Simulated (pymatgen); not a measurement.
# One pattern, four candidates

The powder pattern below belongs to one of these crystals of the body-centred cubic type: Na (a = 4.29 Å), Mo (a = 3.15 Å), Ta (a = 3.30 Å) or Fe (a = 2.87 Å). It was simulated for X-rays of 0.4138 Å. Which one?

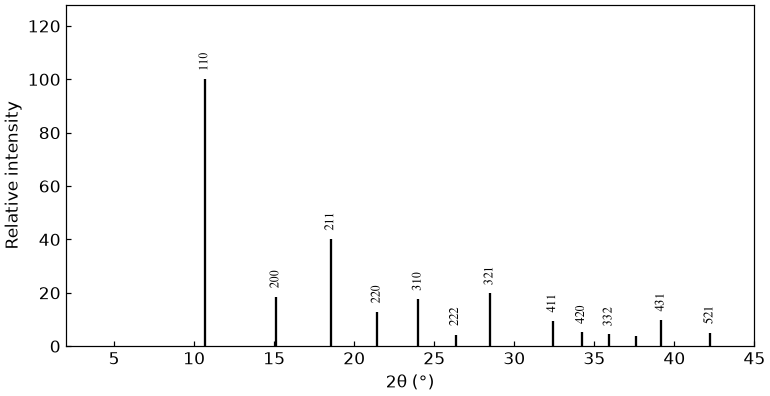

**Answer.** (211) stands at 2θ = 18.54°, so d = 0.4138 / (2 sin 9.270°) = 1.284 Å and a = d√6 = 3.15 Å. That is Mo.

Cost of the run (pymatgen, X-ray powder pattern, Mo): 2.9 s of wall time on 1 thread of Arm Neoverse N1, shared host.
